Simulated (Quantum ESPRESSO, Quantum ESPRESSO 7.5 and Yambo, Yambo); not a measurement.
## WS2 (2H monolayer): G0W0 with Yambo, start to end

How does a plane-wave GW calculation on WS2 (2H monolayer) run from the first input to the gap?

Calculated with Quantum ESPRESSO 7.5 and Yambo 5.3.0; PBE and many-body steps on it, plane waves.

**Experimental background.**

- Gap 2.4 eV: quasiparticle direct gap at K, n=1 exciton energy plus estimated binding energy; reflectance contrast with empirical exciton scaling; 70 K; monolayer (exfoliated uncapped monolayer on fused silica) on fused silica (“Coulomb engineering of the bandgap in 2D semiconductors”, 2017, arxiv:1702.01204).

- Gap 2.72 eV: quasiparticle gap from STS in WS2 area away from isolated Mo atoms; STS; 87 K; monolayer on graphite (“Microscopic basis for the band engineering of Mo1−xWxS2-based heterojunction”, 2015, pmc:4595798).

- Gap 2.14 eV: transport (quasiparticle) gap of monolayer from electron and hole threshold voltage difference; ionic liquid gated FET transport; 240 K; monolayer (exfoliated monolayer on SiO2/Si covered by DEME-TFSI ionic liquid) (“Mono- and Bilayer WS2 Light-Emitting Transistors”, 2014, arxiv:1403.7551).

- Gap 1.99 eV: optical gap, A exciton emission from PL; photoluminescence, 532 nm excitation; monolayer (as-grown MOCVD domains on c-plane sapphire) on Al2O3 (0001) (“Tungsten Oxide Mediated Quasi-van der Waals Epitaxy of WS2 on Sapphire”, 2023, pmc:10062024).

- Gap 1.95 eV: optical gap, neutral A0 exciton peak from PL; photoluminescence, 532 nm excitation; monolayer (“Biaxial Tensile Strain Enhances Electron Mobility of Monolayer Transition Metal Dichalcogenides”, 2023, arxiv:2309.10939).

This is a selection; 30 further reports are not listed.

### Step 1. Starting point

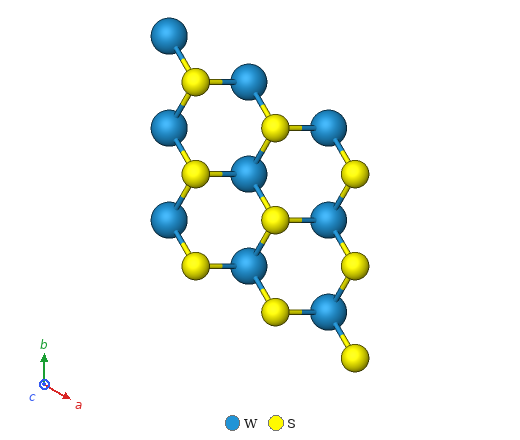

Start, viewed from above; tungsten blue, sulfur yellow. 3×3×1 cells are drawn.

The cell holds 3 atoms: 1 W and 2 S. Cell: a = 3.187 Å, b = 3.187 Å, c = 16.000 Å, α = 90.0°, β = 90.0°, γ = 120.0°. Vacuum lies along c.

The structure was relaxed with PBE. The runs that relaxed it are not among those shown. Spin-orbit coupling is left out unless a step names it.

### Step 2. Ground state

This step: Quantum ESPRESSO 7.5; DFT, PBE, plane waves, norm-conserving pseudopotentials.

The ground-state density comes first.

pw.in reads:

```
&control
  calculation = 'scf'
  prefix = 'x'
  outdir = 'o'
  pseudo_dir = 'pseudo'
/
&system
  ibrav = 0
  nat = 3
  ntyp = 2
  ecutwfc = 62.0
  nbnd = 18
  force_symmorphic = .true.
/
&electrons
  conv_thr = 1e-10
  electron_maxstep = 80
  mixing_beta = 0.5
/
ATOMIC_SPECIES
  W 183.84 W.upf
  S 32.06 S.upf
CELL_PARAMETERS angstrom
  3.1869316859 0.0000000000 0.0000000000
  -1.5934658430 2.7599638001 0.0000000000
  0.0000000000 0.0000000000 16.0000000000
ATOMIC_POSITIONS crystal
  W 0.3333333333 0.6666666667 0.5000000000
  S 0.6666666667 0.3333333333 0.5982131477
  S 0.6666666667 0.3333333333 0.4017868523
K_POINTS automatic
  12 12 1 0 0 0
```

Command:

```sh
OMP_NUM_THREADS=1 mpirun -n 8 pw.x -nk 8 -in pw.in > pw.out
```

The program printed:

```text
Program PWSCF v.7.5 starts

     This program is part of the open-source Quantum ESPRESSO suite
     for quantum simulation of materials; please cite
         "P. Giannozzi et al., J. Phys.:Condens. Matter 21 395502 (2009);
         "P. Giannozzi et al., J. Phys.:Condens. Matter 29 465901 (2017);
         "P. Giannozzi et al., J. Chem. Phys. 152 154105 (2020);
     in publications or presentations arising from this work. More details at
     Message from routine setup:
     using ibrav=0 with symmetry is DISCOURAGED, use correct ibrav instead

     G-vector sticks info

     bravais-lattice index     =            0
     lattice parameter (alat)  =       6.0224  a.u.
     unit-cell volume          =     949.7137 (a.u.)^3
     number of atoms/cell      =            3
     number of atomic types    =            2
     number of electrons       =        26.00
     number of Kohn-Sham states=           18
     kinetic-energy cutoff     =      62.0000  Ry
     charge density cutoff     =     248.0000  Ry
     scf convergence threshold =      1.0E-10
     mixing beta               =       0.5000
     number of iterations used =            8  plain     mixing
     Exchange-correlation= PBE
                           (   1   4   3   4   0   0   0)

     celldm(1)=   6.022428  celldm(2)=   0.000000  celldm(3)=   0.000000
     celldm(4)=   0.000000  celldm(5)=   0.000000  celldm(6)=   0.000000

     crystal axes: (cart. coord. in units of alat)
               a(1) = (   1.000000   0.000000   0.000000 )
               a(2) = (  -0.500000   0.866025   0.000000 )
               a(3) = (   0.000000   0.000000   5.020503 )

     reciprocal axes: (cart. coord. in units 2 pi/alat)
               b(1) = (  1.000000  0.577350 -0.000000 )
               b(2) = (  0.000000  1.154701  0.000000 )
               b(3) = (  0.000000 -0.000000  0.199183 )
     Pseudo is Norm-conserving + core correction, Zval = 14.0
     Generated using ONCVPSP code by D. R. Hamann
     Using radial grid of 1396 points,  8 beta functions with:
     Pseudo is Norm-conserving + core correction, Zval =  6.0
     Generated using ONCVPSP code by D. R. Hamann
     Using radial grid of 1146 points,  6 beta functions with:
     W                14.00   183.84000     W ( 1.00)
     S                 6.00    32.06000     S ( 1.00)

     12 Sym. Ops. (no inversion) found

   Cartesian axes

     site n.     atom                  positions (alat units)
         1        W      tau(   1) = (  -0.0000000   0.5773503   2.5102515  )
         2        S      tau(   2) = (   0.5000000   0.2886751   3.0033309  )
         3        S      tau(   3) = (   0.5000000   0.2886751   2.0171721  )

     number of k points=    19
                       cart. coord. in units 2pi/alat
        k(    1) = (   0.0000000   0.0000000   0.0000000), wk =   0.0138889
        k(    2) = (   0.0000000   0.0962250   0.0000000), wk =   0.0833333
        k(    3) = (   0.0000000   0.1924501   0.0000000), wk =   0.0833333
        k(    4) = (   0.0000000   0.2886751   0.0000000), wk =   0.0833333
        k(    5) = (   0.0000000   0.3849002   0.0000000), wk =   0.0833333
        k(    6) = (   0.0000000   0.4811252   0.0000000), wk =   0.0833333
        k(    7) = (   0.0000000  -0.5773503   0.0000000), wk =   0.0416667
        k(    8) = (   0.0833333   0.1443376   0.0000000), wk =   0.0833333
        k(    9) = (   0.0833333   0.2405626   0.0000000), wk =   0.1666667
        k(   10) = (   0.0833333   0.3367877   0.0000000), wk =   0.1666667
     [... 7 further rows ...]
        k(   18) = (   0.2500000   0.5292377   0.0000000), wk =   0.1666667
        k(   19) = (   0.3333333   0.5773503   0.0000000), wk =   0.0277778

     Dense  grid:    62407 G-vectors     FFT dimensions: (  32,  32, 160)

     Initial potential from superposition of free atoms

     starting charge      25.9994, renormalised to      26.0000
     Starting wfcs are   18 randomized atomic wfcs

     per-process dynamical memory:    51.5 Mb

     Self-consistent Calculation

     iteration #  1     ecut=    62.00 Ry     beta= 0.50

     Threshold (ethr) on eigenvalues was too large:
     Diagonalizing with lowered threshold

     total energy              =    -196.01578828 Ry
     estimated scf accuracy    <       0.09601047 Ry

     iteration #  2     ecut=    62.00 Ry     beta= 0.50

     total energy              =    -196.02487284 Ry
     estimated scf accuracy    <       0.02864383 Ry

     iteration #  3     ecut=    62.00 Ry     beta= 0.50

     total energy              =    -196.03042314 Ry
     estimated scf accuracy    <       0.03230856 Ry

     iteration #  4     ecut=    62.00 Ry     beta= 0.50

     total energy              =    -196.03453311 Ry
     estimated scf accuracy    <       0.00073704 Ry

     iteration #  5     ecut=    62.00 Ry     beta= 0.50

     total energy              =    -196.03468669 Ry
     estimated scf accuracy    <       0.00037476 Ry

     iteration #  6     ecut=    62.00 Ry     beta= 0.50

     total energy              =    -196.03472203 Ry
     estimated scf accuracy    <       0.00001566 Ry

     iteration #  7     ecut=    62.00 Ry     beta= 0.50

     total energy              =    -196.03472791 Ry
     estimated scf accuracy    <       0.00000182 Ry

     iteration #  8     ecut=    62.00 Ry     beta= 0.50

     total energy              =    -196.03472776 Ry
     estimated scf accuracy    <       0.00000069 Ry

     iteration #  9     ecut=    62.00 Ry     beta= 0.50

     total energy              =    -196.03472795 Ry
     estimated scf accuracy    <       0.00000008 Ry

     iteration # 10     ecut=    62.00 Ry     beta= 0.50

     total energy              =    -196.03472795 Ry
     estimated scf accuracy    <       0.00000001 Ry

     iteration # 11     ecut=    62.00 Ry     beta= 0.50

     total energy              =    -196.03472796 Ry
     estimated scf accuracy    <          9.8E-10 Ry

     iteration # 12     ecut=    62.00 Ry     beta= 0.50

     total energy              =    -196.03472796 Ry
     estimated scf accuracy    <          1.1E-10 Ry

     iteration # 13     ecut=    62.00 Ry     beta= 0.50

     End of self-consistent calculation

          k = 0.0000 0.0000 0.0000 (  7833 PWs)   bands (ev):

   -73.4103 -37.6401 -37.4887 -37.4887 -14.0833 -12.4619  -5.6711  -2.1900
    -2.1900  -1.4560  -0.9677  -0.9677   0.6068   3.5180   3.5180   3.6644
     3.6644   5.5754

          k = 0.0000 0.0962 0.0000 (  7843 PWs)   bands (ev):

   -73.4092 -37.6360 -37.5110 -37.4939 -13.9700 -12.4200  -5.5349  -2.4869
    -2.0792  -1.8552  -1.1459  -0.7682   0.5483   3.3897   3.4196   3.5639
     3.7293   5.8697

          k = 0.0000 0.1925 0.0000 (  7875 PWs)   bands (ev):

   -73.4063 -37.6251 -37.5716 -37.5080 -13.6472 -12.3011  -5.1676  -3.1748
    -2.4987  -1.7739  -1.5618  -0.7578   0.2854   3.0003   3.3467   3.4352
     4.2152   6.3520

          k = 0.0000 0.2887 0.0000 (  7885 PWs)   bands (ev):

     [... further k-points ...]

     highest occupied, lowest unoccupied level (ev):     0.6478    2.4591

!    total energy              =    -196.03472796 Ry
     estimated scf accuracy    <          4.9E-11 Ry

     The total energy is the sum of the following terms:
     one-electron contribution =    -783.52397267 Ry
     hartree contribution      =     392.45804615 Ry
     xc contribution           =     -45.87677101 Ry
     ewald contribution        =     240.90796958 Ry

     convergence has been achieved in  13 iterations

     XML data file, charge density, pseudopotentials, collected wavefunctions

=------------------------------------------------------------------------------=
   JOB DONE.
=------------------------------------------------------------------------------=
```

Run time: 10 s. Hardware: 8 MPI ranks of Arm Neoverse V2, shared host; peak memory 0.71 GiB.

Numbers from this step:

| Item | Value |
| --- | --- |
| total energy | -2667.1884 eV |
| gap | 1.811 eV |
| k of the valence top | 0.3333, 0.3333, 0 |
| k of the conduction bottom | 0.3333, 0.3333, 0 |
| least direct gap | 1.811 eV |

The gap is direct, at (0.333, 0.333, 0.000).

### Step 3. Bands along the symmetry lines

The cheap functional maps the bands first; the places of the edges decide which points the dearer methods must see.

pw.in reads:

```
&control
  calculation = 'bands'
  prefix = 'x'
  outdir = 'o'
  pseudo_dir = 'pseudo'
/
&system
  ibrav = 0
  nat = 3
  ntyp = 2
  ecutwfc = 62.0
  nbnd = 19
  force_symmorphic = .true.
/
&electrons
  conv_thr = 1e-9
  electron_maxstep = 80
  diago_full_acc = .true.
  diago_thr_init = 5e-6
/
ATOMIC_SPECIES
  W 183.84 W.upf
  S 32.06 S.upf
CELL_PARAMETERS angstrom
  3.1869316859 0.0000000000 0.0000000000
  -1.5934658430 2.7599638001 0.0000000000
  0.0000000000 0.0000000000 16.0000000000
ATOMIC_POSITIONS crystal
  W 0.3333333333 0.6666666667 0.5000000000
  S 0.6666666667 0.3333333333 0.5982131477
  S 0.6666666667 0.3333333333 0.4017868523
K_POINTS crystal
  25
  0.00000000 0.00000000 0.00000000 1
  0.06250000 0.00000000 0.00000000 1
  0.12500000 0.00000000 0.00000000 1
  0.18750000 0.00000000 0.00000000 1
  0.25000000 0.00000000 0.00000000 1
  0.31250000 0.00000000 0.00000000 1
  0.37500000 0.00000000 0.00000000 1
  0.43750000 0.00000000 0.00000000 1
  0.50000000 0.00000000 0.00000000 1
  0.47916667 0.04166667 0.00000000 1
  0.45833333 0.08333333 0.00000000 1
  0.43750000 0.12500000 0.00000000 1
  0.41666666 0.16666666 0.00000000 1
  0.39583333 0.20833333 0.00000000 1
  0.37500000 0.25000000 0.00000000 1
  0.35416666 0.29166666 0.00000000 1
  0.33333333 0.33333333 0.00000000 1
  0.29166666 0.29166666 0.00000000 1
  0.25000000 0.25000000 0.00000000 1
  0.20833333 0.20833333 0.00000000 1
  0.16666666 0.16666666 0.00000000 1
  0.12500000 0.12500000 0.00000000 1
  0.08333333 0.08333333 0.00000000 1
  0.04166667 0.04166667 0.00000000 1
  0.00000000 0.00000000 0.00000000 1
```

The program printed:

```text
[banner, memory and clock lines left out]
Program PWSCF v.7.5 starts

     Atomic positions and unit cell read from directory:
     o/x.save/

     Message from routine setup:
     using ibrav=0 with symmetry is DISCOURAGED, use correct ibrav instead

     G-vector sticks info

     bravais-lattice index     =            0
     lattice parameter (alat)  =       6.0224  a.u.
     unit-cell volume          =     949.7137 (a.u.)^3
     number of atoms/cell      =            3
     number of atomic types    =            2
     number of electrons       =        26.00
     number of Kohn-Sham states=           19
     kinetic-energy cutoff     =      62.0000  Ry
     charge density cutoff     =     248.0000  Ry
     Exchange-correlation= PBE
                           (   1   4   3   4   0   0   0)

     celldm(1)=   6.022428  celldm(2)=   0.000000  celldm(3)=   0.000000
     celldm(4)=   0.000000  celldm(5)=   0.000000  celldm(6)=   0.000000

     crystal axes: (cart. coord. in units of alat)
               a(1) = (   1.000000   0.000000   0.000000 )
               a(2) = (  -0.500000   0.866025   0.000000 )
               a(3) = (   0.000000   0.000000   5.020503 )

     reciprocal axes: (cart. coord. in units 2 pi/alat)
               b(1) = (  1.000000  0.577350 -0.000000 )
               b(2) = (  0.000000  1.154701  0.000000 )
               b(3) = (  0.000000 -0.000000  0.199183 )
     Pseudo is Norm-conserving + core correction, Zval = 14.0
     Generated using ONCVPSP code by D. R. Hamann
     Using radial grid of 1396 points,  8 beta functions with:
     Pseudo is Norm-conserving + core correction, Zval =  6.0
     Generated using ONCVPSP code by D. R. Hamann
     Using radial grid of 1146 points,  6 beta functions with:
     W                14.00   183.84000     W ( 1.00)
     S                 6.00    32.06000     S ( 1.00)

     12 Sym. Ops. (no inversion) found

   Cartesian axes

     site n.     atom                  positions (alat units)
         1        W      tau(   1) = (  -0.0000000   0.5773503   2.5102515  )
         2        S      tau(   2) = (   0.5000000   0.2886751   3.0033309  )
         3        S      tau(   3) = (   0.5000000   0.2886751   2.0171721  )

     number of k points=    25
                       cart. coord. in units 2pi/alat
        k(    1) = (   0.0000000   0.0000000   0.0000000), wk =   0.0800000
        k(    2) = (   0.0625000   0.0360844   0.0000000), wk =   0.0800000
        k(    3) = (   0.1250000   0.0721688   0.0000000), wk =   0.0800000
[...]
[... 13 further rows ...]
        k(   24) = (   0.0416667   0.0721688   0.0000000), wk =   0.0800000
        k(   25) = (   0.0000000   0.0000000   0.0000000), wk =   0.0800000

     Dense  grid:    62407 G-vectors     FFT dimensions: (  32,  32, 160)

     The potential is recalculated from file :
     o/x.save/charge-density

     Starting wfcs are   18 randomized atomic wfcs +    1 random wfcs

     Band Structure Calculation

     End of band structure calculation

          k = 0.0000 0.0000 0.0000 (  7833 PWs)   bands (ev):

   -73.4103 -37.6400 -37.4886 -37.4886 -14.0833 -12.4618  -5.6711  -2.1899
    -2.1899  -1.4559  -0.9676  -0.9676   0.6068   3.5180   3.5180   3.6644
     3.6644   5.5754   6.2014

          k = 0.0625 0.0361 0.0000 (  7839 PWs)   bands (ev):

   -73.4096 -37.6377 -37.5013 -37.4915 -14.0192 -12.4381  -5.5937  -2.3622
[...]
3.6407   5.7608   6.4073

          k = 0.1250 0.0722 0.0000 (  7867 PWs)   bands (ev):

[...]
3.9549   6.1011   6.4901

[...]
k = 0.0417 0.0722 0.0000 (  7841 PWs)   bands (ev):

[...]
3.6836   5.8107   6.2907

          k = 0.0000 0.0000 0.0000 (  7833 PWs)   bands (ev):

   -73.4103 -37.6400 -37.4886 -37.4886 -14.0833 -12.4618  -5.6711  -2.1899
    -2.1899  -1.4559  -0.9676  -0.9676   0.6068   3.5180   3.5180   3.6644
     3.6644   5.5754   6.2014

     XML data file, pseudopotentials, collected wavefunctions
```

Wall time 4.2 s (8 MPI ranks); peak memory 0.62 GiB; 32 s of CPU time.

Numbers from this step:

- gap: 1.811 eV
- k of the valence top: 0.3333, 0.3333, 0
- k of the conduction bottom: 0.3333, 0.3333, 0
- least direct gap: 1.811 eV

The gap is 1.811 eV, as in the run before at this level.

Electronic bands along the path, in eV, zero at the top of the highest filled band:

| point | band 10 | band 11 | band 12 | band 13 | band 14 | band 15 | band 16 | band 17 |
| --- | --- | --- | --- | --- | --- | --- | --- | --- |
| Γ | -2.10 | -1.62 | -1.62 | -0.04 | 2.87 | 2.87 | 3.02 | 3.02 |
| M | -3.39 | -2.12 | -1.28 | -0.92 | 2.84 | 3.28 | 4.03 | 4.69 |
| K | -3.88 | -3.23 | -2.37 | 0.00 | 1.81 | 3.33 | 4.01 | 5.49 |
| Γ | -2.10 | -1.62 | -1.62 | -0.04 | 2.87 | 2.87 | 3.02 | 3.02 |

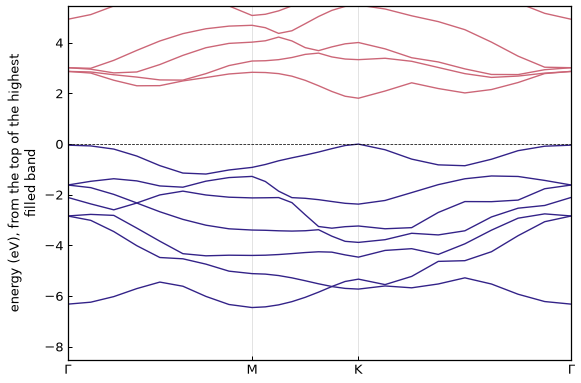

Electronic bands along the path; lines of filled and empty bands in two colours.

[end of part 1 of 3]

[Paths, hosts, dates, memory and timing lines, banners, echoed tables and standing remarks are left out of the program output.]

[Logs are printed without paths, hosts, clocks, repeated set-up lines and the standing remarks that a program may print on its own settings, such as how far it seeks lower states.]

[Runs of the session that timed out or met a known fault of the program may be left out.]

[Hosts, paths, dates, database ids (printed as entryN), source tags and the programs' standing remarks are cut or masked in the printed files.]
